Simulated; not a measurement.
# The GaP/InP superlattice along [001]: levels across the interface, part 3 of 4

Aim: core levels and layer-resolved states across the GaP/InP superlattice along [001]. Spin–orbit coupling is left out of the bands throughout.

DFT, LDA, plane-wave PAW, scalar-relativistic; PAW set soft_1.

So far: The structure; Relaxation; Layer-resolved bands, DOS and potential.

### Step 3. Layer-resolved bands, DOS and potential (continued)

Shapes are the site's partial DOS without matrix elements, which overweights lines from ligand s bands. Intensity against emission energy less the core level's binding energy, zero at the valence-band maximum; read off at these points; 7 of 10 lines; values in % of the unpolarised maximum:

```
emission energy less the core level's binding energy (eV)  Ga K-beta valence  Ga K-beta valence, E along x  Ga K-beta valence, E along y  Ga K-beta valence, E along z  Ga L3-N1  P K-beta  P K-beta, E along x
                                                    -16.0               4.73                          4.86                          4.86                          4.46      2.49     0.997                0.984
                                                    -15.0               6.73                          6.93                          6.94                          6.33      3.93      2.16                 2.12
                                                    -14.0               9.40                          9.69                          9.70                          8.80      6.33      2.43                 2.39
                                                    -13.0               14.9                          15.4                          15.4                          13.9      13.4      1.62                 1.61
                                                    -12.0               25.9                          26.8                          26.8                          24.2      28.8      2.13                 2.12
                                                    -11.0               39.6                          40.8                          40.8                          37.1      39.3      3.33                 3.31
                                                    -10.3               44.2                          45.5                          45.5                          41.4      36.5      3.83                 3.80
                                                    -10.0               43.2                          44.5                          44.5                          40.6      31.8      3.78                 3.75
                                                     -9.0               30.5                          31.2                          31.2                          29.1      18.3      3.47                 3.46
                                                     -8.0               22.9                          23.3                          23.3                          22.2      24.1      5.78                 5.82
                                                     -7.0               27.1                          27.3                          27.3                          26.6      74.6      19.1                 19.2
                                                     -6.0               34.6                          35.2                          35.2                          33.3      81.5      36.7                 35.6
                                                     -5.0               44.6                          45.6                          45.6                          42.7      41.8      29.7                 29.4
                                                     -4.0               73.5                          74.5                          74.6                          71.4      27.7      47.3                 47.2
                                                     -3.0               98.0                          99.4                          99.4                          95.1      22.9      83.0                 82.8
                                                     -2.7               99.9                           101                           101                          97.4      20.8      92.6                 91.8
                                                     -2.6               99.9                           101                           101                          97.5      20.1      95.2                 94.4
                                                     -2.0               92.3                          92.7                          92.7                          91.5      15.0     100.0                 99.7
                                                     -1.0               58.5                          57.6                          57.5                          60.4      7.27      71.3                 73.4
                                                      0.0               27.6                          27.1                          27.1                          28.6      3.17      19.6                 21.2
                                                      1.0               14.0                          13.8                          13.8                          14.2      1.96      5.22                 5.38
```

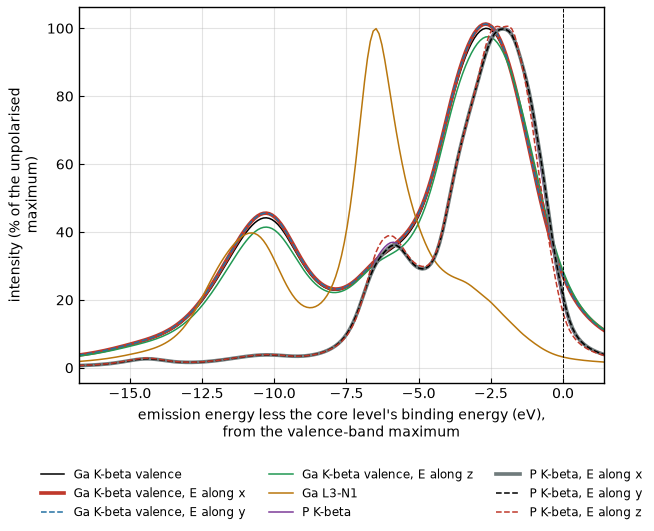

Intensity, plotted against emission energy less the core level's binding energy.

Table of broadened DOS, unweighted empty DOS by E, zero at the valence-band maximum; read off at these points:

```
E (eV)  broadened DOS, unweighted empty DOS (states/eV/cell)
 -0.97                                                     0
 -0.77                                                     0
 -0.47                                                     0
 -0.27                                                     0
 -0.07                                                     0
  0.03                                                     0
  0.13                                                2.1e-5
  0.43                                               0.00199
  0.63                                                0.0190
  0.83                                                 0.108
  1.13                                                 0.686
  1.33                                                  1.65
  1.53                                                  3.19
  1.83                                                  6.33
  2.03                                                  8.61
  2.23                                                  10.5
  2.43                                                  11.2
  2.73                                                  10.5
  2.93                                                  9.90
```

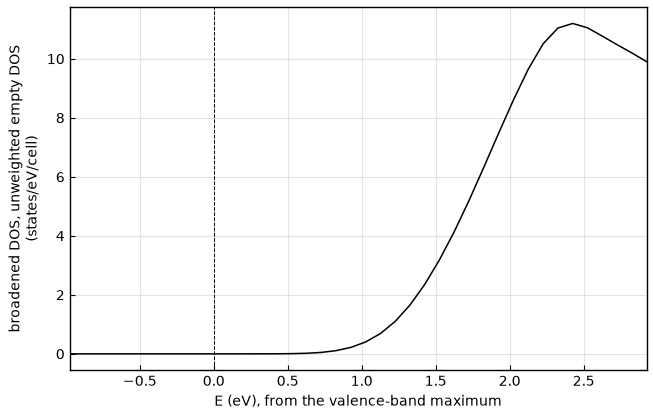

Broadened DOS, unweighted empty DOS, plotted against E.

Recipe: projected DOS times atomic cross section and asymmetry factor (linear light, 10° from the polarisation), occupied states only, Fermi edge at 77 K, a Lorentzian width of 0.1 eV growing by 0.08 eV per eV of binding energy, and a resolution of 0.35 eV. Curves are cut 10 eV under the photon energy, above any shell that the free atom's threshold puts out of reach, or at the lower edge of the window: 11.2 eV at 21.2 eV, 16.8 eV at 150 eV, 16.8 eV at 1486.7 eV and 16.8 eV at 9251.7 eV. Matrix elements of the solid and inelastic losses aren't modelled, nor non-dipole terms, which matter above 3 keV.

How the area divides among the shells (%):

```
shell  21.2 eV  150 eV  1486.7 eV  9251.7 eV
Ga 4s      0.2     0.6        1.6       12.0
Ga 4p     15.1     0.3        0.9        1.4
Ga 3d      0.0    85.2       26.0        5.3
 P 3s      4.2     3.7        5.3       18.4
 P 3p     65.6     8.7        2.2        0.9
In 5s      0.0     0.4        1.3       13.9
In 5p     14.8     0.1        1.0        4.3
In 4d      0.0     1.1       61.7       43.7
```

Regions along c: GaP middle from 2.6 to 6.6 Å, InP middle from 13.7 to 18.0 Å.

The largest force component on a free atom is 0.006 eV/Å, so the atoms are at rest for these settings too.

### Step 4. An end member: GaP

System of this step: GaP. It takes space group I-4m2 (No. 119, tetragonal). The conventional cell has a = 3.927 Å, b = 3.927 Å, c = 5.338 Å, α = 90.00°, β = 90.00°, γ = 90.00°. Nearest to Ga lie 4 P at 2.37 Å. Nearest to P lie 4 Ga at 2.37 Å. Farther neighbours are not listed.

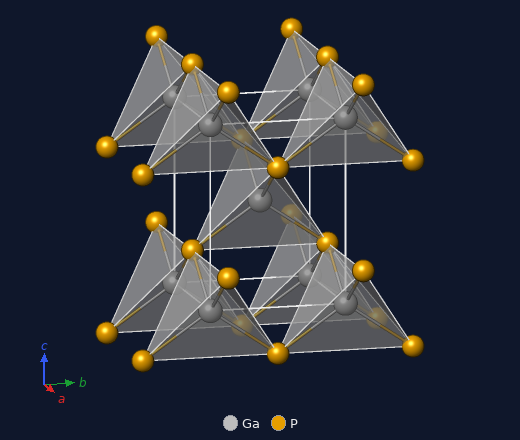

The cell of this step (gallium light grey, phosphorus orange). Some periodic images of atoms are drawn too.

The pure end member fixes one end of the scale.

input.yaml

```yaml
crystal:
  lattice:
    - [3.9266523443, 0.0, 0.0]
    - [0.0, 3.9266523443, 0.0]
    - [0.0, 0.0, 5.3376125]
  atoms:
    - { symbol: Ga, position: [0.0, 0.0, 0.0] }
    - { symbol: P, position: [0.5, 0.0, 0.25] }
    - { symbol: Ga, position: [0.5, 0.5, 0.5] }
    - { symbol: P, position: [0.0, 0.5, 0.75] }
kpoints:
  mp_grid: { grid: [8, 8, 6] }
scf:
  occupations: { method: fermi_dirac, width: 0.02 }
  n_extra_bands: 8
hamiltonian:
  xc: lda
  pseudopotentials: { kind: paw, paw: { folder: soft_1 }, xc_functional: pbe }
output:
  forces: true
  stress: true
  write_potential: true
  volumetric_format: []
  dos:
    projected: true
    de: 0.05
    e_range: [-30, 12]
    nscf_kmesh: { grid: [12, 12, 8] }
```

Launch:

```bash
dft run input.yaml --threads 4 --pin off --max-ram 11264MiB --backend cpu --events-out ev --progress --plain --runs-dir out
```

Numbers of over 12 decimals in the logs are rounded to 6 here.

The program printed:

```text
[...]
Crystal: 4 atoms, lattice volume = 82.299 Å³
Basis set: ecut = 420 eV, 1609 PW (Γ)
Bands: 26, of which v1, the nominal top of the filled ones, is band 18 counted from 1 (17 counted from 0)
Symmetry: 16 space group operations
[...]
k-points: 60 of 384 (time reversal used)
[...]
SCF iter   1: F=—  HF=-8867.831599 eV  |F-HF|=—  |Δ(HF+E_count)|=         —  Δρ=4.29e-2  dr2=1.25e0  ethr=3.10e-3  ⟨swp⟩=7.2  Hψ=8472  notcnv=0
[...]
SCF iter   8: F=-8867.473413 eV  HF=-8867.473413 eV  |F-HF|=6.33e-10  |Δ(HF+E_count)|=   2.54e-7  Δρ=2.44e-6  dr2=5.57e-9  ethr=2.78e-10  ⟨swp⟩=15.8  Hψ=11527  notcnv=0
SCF 1 converged in 8 iterations: F = -8867.473413 eV  dr2 = 5.57e-9
[...]
SCF converged after 8 iterations
Free energy (F): -8867.473413 eV
[...]
Internal energy: -8867.473413 eV  (E = F + TS)
E sigma→0 (E₀):  -8867.473413 eV
Fermi energy:    7.303211 eV
[...]
--- Stress (GPa, compression-positive) ---
       -4.930786       0.000000      -0.000000
        0.000000      -4.930786       0.000000
       -0.000000       0.000000      -2.100831
  P = ⅓ Tr σ = -3.9875 GPa (-39.875 kbar)
--- Band table (eV; the first three rows and the last of 60) ---
  k-point 0: bands = [... 14 lower, 3.7967, 6.5528, 6.5528, 6.7602, 7.9829, 8.0706, 8.0855, 10.3644, ... 4 higher]
  k-point 1: bands = [... 14 lower, 3.9173, 5.7970, 6.2204, 6.2204, 7.8601, 8.5328, 8.9740, 10.0307, ... 4 higher]
  k-point 2: bands = [... 14 lower, 4.2707, 4.4137, 5.5286, 5.5286, 8.0210, 9.1056, 9.3387, 10.2256, ... 4 higher]
  k-point 59: bands = [... 14 lower, 3.0803, 3.0803, 3.2207, 3.2207, 11.4482, 11.4482, 11.5837, 11.5837, ... 4 higher]
```

Elapsed: 10 s, on 4 threads of Arm Neoverse V1, shared host; peak memory 0.42 GiB; 40 s of CPU time.

This step gave:

| Item | Value |
| --- | --- |
| free energy | -8867.4734 eV |
| Fermi energy | 7.303 eV |
| symmetry operations | 16 |
| pressure | -3.987 GPa |
| gap on the k-mesh | 1.100 eV |
| share of occupied states in no projected shell | 0.0022 of the occupied states in the window |

Simulated valence spectra by photon energy, shown to 13 eV, since a deeper line would dwarf them at some energies; the 100 % can be that line's tail at the edge; this run's widths, added to any smearing of the DOS itself: Gaussian 0.1 eV, Lorentzian 0.2 eV plus 0.03 an eV of depth. The intensity by binding energy, zero at the valence-band maximum; values in % of the maximum within 13 eV:

```
binding energy (eV)  21.2 eV  150 eV  1486.7 eV  5950 eV
                  0     5.38    4.31       3.08     1.33
                  2     94.5    46.9       38.9     20.0
                  4     44.3    24.6       26.8     19.9
                  6     31.8    28.7       48.1     58.5
                  8     2.73    9.75       9.45     6.60
                 10     26.7    52.4       97.5     89.0
                 12        -    52.5       50.8     33.6
```

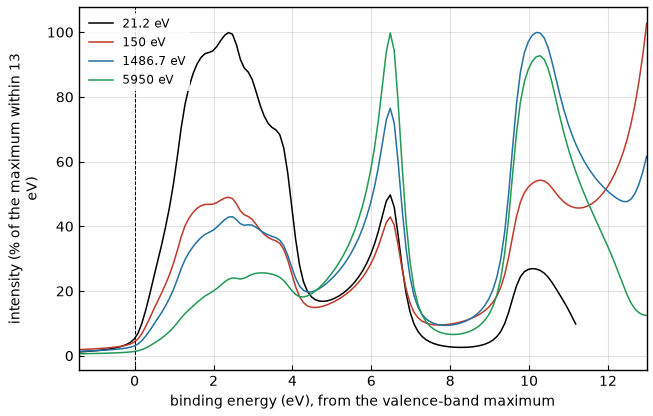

Intensity, plotted against binding energy.

Maxima picked by a test of local sharpness, so broad peaks and shoulders can be missing; peaks within 0.45 eV of a curve's cut are left out. Valence peaks, by row:

```
photon energy (eV)  binding energy (eV)  height (% of the maximum within 13 eV)  main shell  its share (%)
              21.2                10.11                                   26.92       Ga 4p          61.77
              21.2                6.456                                   49.82        P 3p          79.07
              21.2                2.406                                     100        P 3p          69.52
               150                14.76                                    3019       Ga 3d          99.88
               150                10.31                                   54.27        P 3s          45.36
               150                6.456                                   42.92        P 3p          53.26
               150                2.406                                      49        P 3p           82.3
              1487                14.76                                    1701       Ga 3d          99.55
              1487                10.21                                     100        P 3s          66.22
              1487                6.506                                   76.51       Ga 4s          65.02
              1487                2.456                                   43.08        P 3p          42.62
              5950                14.76                                   208.2       Ga 3d          96.49
              5950                10.26                                   92.79        P 3s          69.86
              5950                6.506                                     100       Ga 4s          86.22
              5950                3.256                                    25.6       Ga 4s          43.54
```

From the valence-band maximum. Planar mean, electrostatic potential against z:

```
z (Å)  planar mean, electrostatic potential (eV)
 0.00                                       2.50
 0.30                                       1.21
 0.59                                      -1.49
 0.89                                      -3.74
 1.19                                      -4.63
 1.48                                      -4.63
 1.78                                      -3.74
 2.08                                      -1.49
 2.37                                       1.21
 2.82                                       2.15
 3.11                                    -0.0668
 3.41                                      -2.82
 3.71                                      -4.27
 4.00                                      -4.77
 4.30                                      -4.27
 4.60                                      -2.82
 4.89                                    -0.0668
 5.19                                       2.15
```

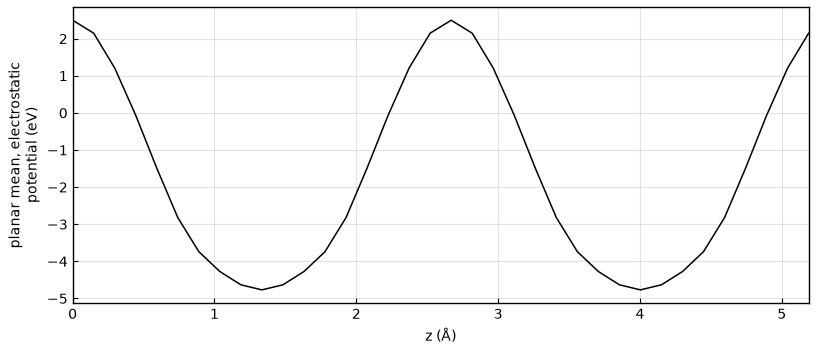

Planar mean, electrostatic potential, plotted against z.

The spectra weight each projected shell by its atomic cross section (Dirac–Hartree–Slater) and angular factor, for linear light with the analyser at 0° from the polarisation. Broadening, on top of any smearing of the DOS itself: a Gaussian of 0.1 eV and a Lorentzian of 0.2 eV plus 0.03 times the binding energy (full widths), Fermi edge at 300 K. Curves are cut 10 eV under the photon energy, above any shell that the free atom's threshold puts out of reach, or at the lower edge of the window: 11.2 eV at 21.2 eV, 16.4 eV at 150 eV, 16.4 eV at 1486.7 eV and 16.4 eV at 5950 eV. Dipole terms alone, which is rough above 3 keV; no background, satellites or final-state effects.

How the area divides among the shells (%):

```
shell  21.2 eV  150 eV  1486.7 eV  5950 eV
Ga 4s      0.4     0.7        5.1     30.8
Ga 4p     30.6     0.3        2.8      5.6
Ga 3d      0.0    92.5       80.7     33.3
 P 3s      4.2     2.0        8.2     28.0
 P 3p     64.8     4.6        3.3      2.3
```

(Part 3 of 4 ends here.)

[Logs are printed without paths, hosts, clocks, repeated set-up lines and the standing remarks that a program may print on its own settings, such as how far it seeks lower states.]

[Hosts, paths, dates, database ids (printed as entryN), source tags and the programs' standing remarks are cut or masked in the printed files.]

[Maps of the electrostatic potential energy from the program leave out the sawtooth potential of an applied field or a dipole correction, so their vacuum need not be flat; work functions include it.]
